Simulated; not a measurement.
**Molecular dynamics of GeF₃ (charge −1)**

The run: molecular dynamics of GeF₃, charge −1. Method and program: RKS r2SCAN-d3bjatm/6-31G*.

The geometry comes from this level: r2SCAN-D4/def2-TZVPD. Figures and captions count atoms from 1; the log counts them from 0 in places.

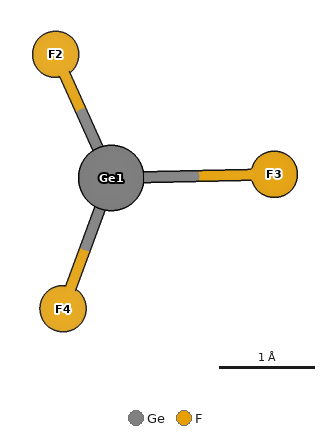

*The starting structure (ball-and-stick view, seen at a tilt; atoms are numbered from 1 in the order of the input). Sticks mark near contacts.*

Bond lengths as drawn: F–Ge 1.82 Å.

### Results in brief

- outcome: finished
- mean temperature over the second half: 221 K
- trajectory: 15 steps, 30 fs
- ensemble: nve
- temperature in the input: 500 K
- time step: 2 fs
- potential energy (last step): −64661.9367 eV
- mean-field energy (last step): −64661.9255 eV
- dispersion energy (last step): −0.0112 eV
- SCF solution under orbital rotations (last step): stable
- largest force (length of the vector) (last step): 0.885 eV/Å
- hardware: 4 threads of Intel Xeon @ 2.50GHz, 180 GiB of memory available, shared host
- wall time: 25 s (CPU time 85 s)
- peak memory: 0.38 GiB

### Notes

So short a trajectory is not equilibrated.

### The input
```yaml
crystal:
  periodic: [false, false, false]
  atoms:
    - {symbol: Ge, position_ang: [-0.165103, 0.694977, 0.021222]}
    - {symbol: F, position_ang: [1.558281, 0.123080, 0.069028]}
    - {symbol: F, position_ang: [-0.751643, -0.462839, 1.291930]}
    - {symbol: F, position_ang: [-0.641535, -0.355218, -1.382170]}
basis:
  gaussian: {orbitals: "6-31G*"}
total_charge: -1
hamiltonian: {xc: {name: r2SCAN}, dispersion: d3bjatm}
md: {timestep: 2 fs, n_steps: 15, ensemble: nve, temperature: 500, initial_velocities: maxwell_boltzmann, seed: 956}
scf: {omitted_lower_state_checks: [starts]}
```

Launched with:
```bash
dft run in.yaml --threads 4 --pin off --events-out ev --progress --plain --max-ram 3916MiB
```

### What the program printed
```
Functional definition: r2SCAN
  name "r2SCAN"
  cite "Furness, Kaplan, Ning, Perdew & Sun, J. Phys. Chem. Lett. 11, 8208 (2020) doi:10.1021/acs.jpclett.0c02405"
  cite "Furness, Kaplan, Ning, Perdew & Sun, J. Phys. Chem. Lett. 11, 9248 (2020) doi:10.1021/acs.jpclett.0c03077"
  parent r2scan
  parameter k0 = 0.174
  parameter k1 = 0.065
  parameter a1 = 4.9479
  exchange = r2scan_x(k0 = k0, k1 = k1, a1 = a1)
  correlation = r2scan_c
these checks for a lower state are left out or cut short: starts
739 factors; their error is unknown
mean field evaluation 1: about -64661.7454 eV, gradient 1.5e1 eV
mean field evaluation 2: about -64661.7657 eV, gradient 1.7e1 eV
mean field evaluation 4: about -64661.9992 eV, gradient 5.7e-1 eV
mean field evaluation 8: about -64661.9815 eV, gradient 1.2e-2 eV
mean field -64661.98154174 eV, -2376.2839921938 hartree, gradient 2.4e-5 eV, S^2 0.000000; 0 other end points of the search recorded, 0 dependent functions left out
the calculation of the forces begins
reference -64661.98155281 eV, -2376.2839926005 hartree; 30, 30 occupied and 50, 50 virtual orbitals, 739 factors
md step     0: t =     0.00 fs  T =   500.0 K  F+E_penalty+E_count = -64661.99275661 eV  E_kin = 0.129260 eV  conserved = -64661.86349662 eV  (24 SCF iters)
these checks for a lower state are left out or cut short: starts, cluster_reference, orbital_swaps, neighbouring_geometries, increment
739 factors; their error is unknown
mean field evaluation 16: about -64661.9902 eV, gradient 9.0e-1 eV
mean field -64661.97444074 eV, -2376.2837312369 hartree, gradient 1.4e-5 eV, S^2 0.000000; 0 other end points of the search recorded, 0 dependent functions left out
[... from here on the field's lines of each further geometry are left out, up to the last ...]
md step     1: t =     2.00 fs  T =   473.0 K  F+E_penalty+E_count = -64661.98564906 eV  E_kin = 0.122283 eV  conserved = -64661.86336636 eV  (28 SCF iters)
md step     2: t =     4.00 fs  T =   422.9 K  F+E_penalty+E_count = -64661.97252195 eV  E_kin = 0.109324 eV  conserved = -64661.86319819 eV  (29 SCF iters)
md step     3: t =     6.00 fs  T =   359.3 K  F+E_penalty+E_count = -64661.95590023 eV  E_kin = 0.092876 eV  conserved = -64661.86302406 eV  (29 SCF iters)
md step     4: t =     8.00 fs  T =   292.4 K  F+E_penalty+E_count = -64661.93845177 eV  E_kin = 0.075582 eV  conserved = -64661.86286933 eV  (29 SCF iters)
md step     5: t =    10.00 fs  T =   231.4 K  F+E_penalty+E_count = -64661.92258171 eV  E_kin = 0.059832 eV  conserved = -64661.86274997 eV  (29 SCF iters)
md step     6: t =    12.00 fs  T =   183.7 K  F+E_penalty+E_count = -64661.91016838 eV  E_kin = 0.047494 eV  conserved = -64661.86267398 eV  (29 SCF iters)
md step     7: t =    14.00 fs  T =   153.8 K  F+E_penalty+E_count = -64661.90241749 eV  E_kin = 0.039773 eV  conserved = -64661.86264421 eV  (29 SCF iters)
md step     8: t =    16.00 fs  T =   143.7 K  F+E_penalty+E_count = -64661.89980302 eV  E_kin = 0.037143 eV  conserved = -64661.86266009 eV  (29 SCF iters)
md step     9: t =    18.00 fs  T =   152.2 K  F+E_penalty+E_count = -64661.90207095 eV  E_kin = 0.039352 eV  conserved = -64661.86271848 eV  (28 SCF iters)
md step    10: t =    20.00 fs  T =   175.9 K  F+E_penalty+E_count = -64661.90829153 eV  E_kin = 0.045478 eV  conserved = -64661.86281367 eV  (28 SCF iters)
md step    11: t =    22.00 fs  T =   209.0 K  F+E_penalty+E_count = -64661.91695935 eV  E_kin = 0.054023 eV  conserved = -64661.86293634 eV  (29 SCF iters)
md step    12: t =    24.00 fs  T =   244.0 K  F+E_penalty+E_count = -64661.92615157 eV  E_kin = 0.063078 eV  conserved = -64661.86307401 eV  (28 SCF iters)
md step    13: t =    26.00 fs  T =   272.9 K  F+E_penalty+E_count = -64661.93375065 eV  E_kin = 0.070544 eV  conserved = -64661.86320668 eV  (29 SCF iters)
md step    14: t =    28.00 fs  T =   288.0 K  F+E_penalty+E_count = -64661.93775693 eV  E_kin = 0.074447 eV  conserved = -64661.86331040 eV  (29 SCF iters)
the calculation of the forces begins
reference -64661.92549884 eV, -2376.2819326549 hartree; 30, 30 occupied and 50, 50 virtual orbitals, 739 factors
these checks for a lower state are left out or cut short: starts
739 factors; their error is unknown
mean field -64661.92548768 eV, -2376.2819322449 hartree, gradient 7.7e-6 eV, S^2 0.000000; 0 other end points of the search recorded, 0 dependent functions left out
the calculation of the forces begins
reference -64661.92549884 eV, -2376.2819326549 hartree; 30, 30 occupied and 50, 50 virtual orbitals, 739 factors
md step    15: t =    30.00 fs  T =   283.6 K  F+E_penalty+E_count = -64661.93667153 eV  E_kin = 0.073312 eV  conserved = -64661.86335984 eV  (12 SCF iters)
```

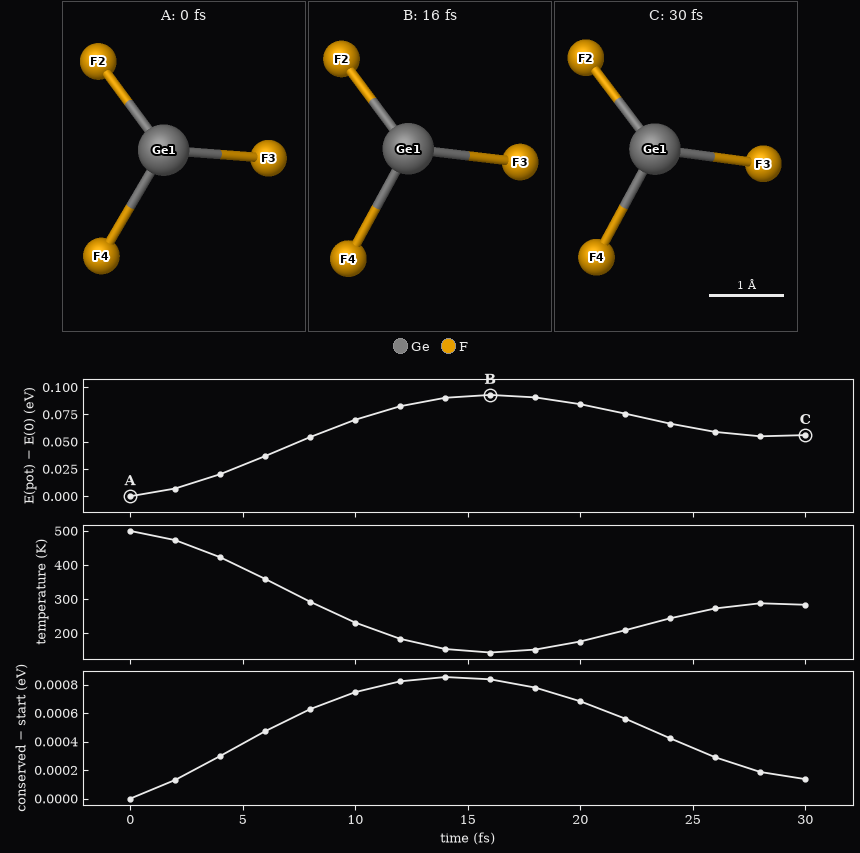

*Frames of the molecular dynamics (ball-and-stick, seen on its broad side) above the curves, on which the letters mark them.*

The trajectory kept here has 16 frames over 30 fs. The temperature starts at 500 K, ranges from 144 to 500 K and averages 221 K over the second half. The potential energy ends 0.056 eV above its first value. The conserved quantity stays within 0.00085 eV. After an unweighted best fit of the last frame on the first, the root-mean-square displacement is 0.07 Å.

```
Total energy: -64661.93668269 eV, -2376.2823436538 hartree
Atom 0 at    -0.142350     0.665341     0.026484 Å, force    -0.412393     0.764554     0.171515 eV/Å
Atom 1 at     1.609708     0.210208     0.037632 Å, force    -0.072670    -0.403193     0.062760 eV/Å
Atom 2 at    -0.844994    -0.448305     1.278432 Å, force     0.347523    -0.107559    -0.040836 eV/Å
Atom 3 at    -0.686596    -0.343584    -1.357393 Å, force     0.137540    -0.253802    -0.193439 eV/Å
Dipole moment:    -0.012416     0.152480     0.000971 e Å
Checks for a lower state left out: starts
```

### Trajectory as extended XYZ (Å, eV, eV/Å), 16 frames, from step=0 to step=15
```
4
Properties=species:S:1:pos:R:3:forces:R:3 step=0 time_fs=0.0 energy=-64661.99276 temperature=500.0
Ge   -0.1651    0.6950    0.0212    0.0689  -0.2892  -0.0092
F     1.5583    0.1231    0.0690   -0.1352   0.0700  -0.0027
F    -0.7516   -0.4628    1.2919    0.0372   0.1135  -0.0938
F    -0.6415   -0.3552   -1.3822    0.0290   0.1057   0.1057
4
Properties=species:S:1:pos:R:3:forces:R:3 step=1 time_fs=2.0 energy=-64661.98565 temperature=473.0
Ge   -0.1613    0.6959    0.0205   -0.1097  -0.5415   0.0944
F     1.5633    0.1305    0.0667   -0.1512   0.0412   0.0019
F    -0.7647   -0.4707    1.3008    0.1714   0.3117  -0.3126
F    -0.6478   -0.3584   -1.3858    0.0895   0.1887   0.2163
4
Properties=species:S:1:pos:R:3:forces:R:3 step=2 time_fs=4.0 energy=-64661.97252 temperature=422.9
Ge   -0.1576    0.6966    0.0198   -0.2794  -0.7477   0.1794
F     1.5679    0.1380    0.0643   -0.1575   0.0099   0.0059
F    -0.7774   -0.4779    1.3090    0.2914   0.4780  -0.4972
F    -0.6540   -0.3613   -1.3890    0.1456   0.2598   0.3119
4
Properties=species:S:1:pos:R:3:forces:R:3 step=3 time_fs=6.0 energy=-64661.95590 temperature=359.3
Ge   -0.1541    0.6969    0.0192   -0.4364  -0.9028   0.2468
F     1.5723    0.1455    0.0620   -0.1547  -0.0239   0.0096
F    -0.7895   -0.4841    1.3162    0.3954   0.6104  -0.6460
F    -0.6598   -0.3636   -1.3916    0.1957   0.3163   0.3896
4
Properties=species:S:1:pos:R:3:forces:R:3 step=4 time_fs=8.0 energy=-64661.93845 temperature=292.4
Ge   -0.1507    0.6966    0.0187   -0.5777  -1.0052   0.2993
F     1.5763    0.1530    0.0597   -0.1438  -0.0600   0.0131
F    -0.8008   -0.4891    1.3221    0.4829   0.7090  -0.7598
F    -0.6652   -0.3652   -1.3933    0.2387   0.3562   0.4473
4
Properties=species:S:1:pos:R:3:forces:R:3 step=5 time_fs=10.0 energy=-64661.92258 temperature=231.4
Ge   -0.1477    0.6959    0.0184   -0.7010  -1.0556   0.3398
F     1.5800    0.1603    0.0574   -0.1265  -0.0979   0.0166
F    -0.8112   -0.4926    1.3265    0.5540   0.7753  -0.8405
F    -0.6702   -0.3662   -1.3942    0.2735   0.3783   0.4842
4
Properties=species:S:1:pos:R:3:forces:R:3 step=6 time_fs=12.0 energy=-64661.91017 temperature=183.7
Ge   -0.1451    0.6946    0.0182   -0.8039  -1.0559   0.3708
F     1.5835    0.1674    0.0551   -0.1047  -0.1371   0.0200
F    -0.8204   -0.4946    1.3291    0.6090   0.8109  -0.8904
F    -0.6745   -0.3663   -1.3941    0.2996   0.3821   0.4996
4
Properties=species:S:1:pos:R:3:forces:R:3 step=7 time_fs=14.0 energy=-64661.90242 temperature=153.8
Ge   -0.1429    0.6927    0.0183   -0.8838  -1.0083   0.3944
F     1.5868    0.1743    0.0529   -0.0809  -0.1767   0.0235
F    -0.8284   -0.4949    1.3299    0.6484   0.8177  -0.9113
F    -0.6783   -0.3657   -1.3929    0.3163   0.3674   0.4933
4
Properties=species:S:1:pos:R:3:forces:R:3 step=8 time_fs=16.0 energy=-64661.89980 temperature=143.7
Ge   -0.1411    0.6903    0.0186   -0.9378  -0.9154   0.4113
F     1.5899    0.1808    0.0508   -0.0575  -0.2159   0.0272
F    -0.8350   -0.4936    1.3289    0.6720   0.7967  -0.9043
F    -0.6815   -0.3644   -1.3908    0.3234   0.3346   0.4657
4
Properties=species:S:1:pos:R:3:forces:R:3 step=9 time_fs=18.0 energy=-64661.90207 temperature=152.2
Ge   -0.1399    0.6874    0.0191   -0.9631  -0.7794   0.4211
F     1.5929    0.1869    0.0486   -0.0372  -0.2537   0.0312
F    -0.8403   -0.4907    1.3261    0.6796   0.7486  -0.8696
F    -0.6839   -0.3623   -1.3877    0.3207   0.2844   0.4173
4
Properties=species:S:1:pos:R:3:forces:R:3 step=10 time_fs=20.0 energy=-64661.90829 temperature=175.9
Ge   -0.1391    0.6841    0.0198   -0.9568  -0.6027   0.4223
F     1.5958    0.1924    0.0466   -0.0221  -0.2891   0.0354
F    -0.8442   -0.4862    1.3214    0.6705   0.6735  -0.8069
F    -0.6858   -0.3597   -1.3838    0.3084   0.2184   0.3492
4
Properties=species:S:1:pos:R:3:forces:R:3 step=11 time_fs=22.0 energy=-64661.91696 temperature=209.0
Ge   -0.1389    0.6805    0.0207   -0.9165  -0.3879   0.4120
F     1.5986    0.1974    0.0446   -0.0143  -0.3213   0.0399
F    -0.8468   -0.4803    1.3152    0.6438   0.5709  -0.7148
F    -0.6870   -0.3567   -1.3791    0.2870   0.1382   0.2629
4
Properties=species:S:1:pos:R:3:forces:R:3 step=12 time_fs=24.0 energy=-64661.92615 temperature=244.0
Ge   -0.1392    0.6767    0.0219   -0.8407  -0.1381   0.3861
F     1.6015    0.2017    0.0427   -0.0151  -0.3494   0.0449
F    -0.8480   -0.4733    1.3075    0.5984   0.4406  -0.5923
F    -0.6876   -0.3533   -1.3740    0.2574   0.0469   0.1612
4
Properties=species:S:1:pos:R:3:forces:R:3 step=13 time_fs=26.0 energy=-64661.93375 temperature=272.9
Ge   -0.1399    0.6728    0.0233   -0.7296   0.1423   0.3401
F     1.6043    0.2053    0.0409   -0.0252  -0.3728   0.0504
F    -0.8480   -0.4654    1.2986    0.5335   0.2826  -0.4382
F    -0.6877   -0.3499   -1.3684    0.2212  -0.0521   0.0477
4
Properties=species:S:1:pos:R:3:forces:R:3 step=14 time_fs=28.0 energy=-64661.93776 temperature=288.0
Ge   -0.1409    0.6689    0.0248   -0.5851   0.4464   0.2695
F     1.6070    0.2082    0.0392   -0.0447  -0.3909   0.0564
F    -0.8470   -0.4570    1.2888    0.4494   0.0986  -0.2533
F    -0.6873   -0.3466   -1.3628    0.1804  -0.1542  -0.0726
4
Properties=species:S:1:pos:R:3:forces:R:3 step=15 time_fs=30.0 energy=-64661.93667 temperature=283.6
Ge   -0.1424    0.6653    0.0265   -0.4124   0.7646   0.1715
F     1.6097    0.2102    0.0376   -0.0727  -0.4032   0.0628
F    -0.8450   -0.4483    1.2784    0.3475  -0.1076  -0.0408
F    -0.6866   -0.3436   -1.3574    0.1375  -0.2538  -0.1934
```
